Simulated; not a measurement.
# Bi on the In site in In₂O₃: how the atoms around it move

Bi on the In site in In₂O₃, a crystal with space group R3̄c: neutral, in a supercell of 80 atoms. The atoms were relaxed with r²SCAN.

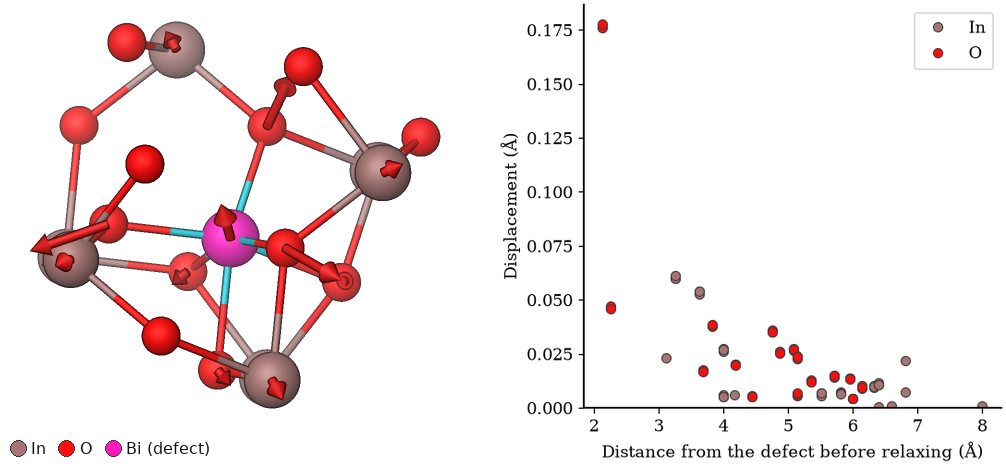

Left: the surroundings of the defect before relaxing, with arrows 8 times as long as the displacements. Right: how far each other atom moves.

The nearest neighbours of the Bi atom are six O. Their distance from it grows from 2.19 to 2.31 Å on average. The largest displacement of another atom is 0.18 Å; beyond 5.5 Å, half the shortest distance between a defect and its periodic image, no atom moves by more than 0.03 Å.

Run time: 3.3 min on 4 threads of Arm Neoverse V2, shared host (relaxation of atoms, r2SCAN, In31BiO48, 80 atoms, k-mesh 1×1×1, cutoff 500 eV).
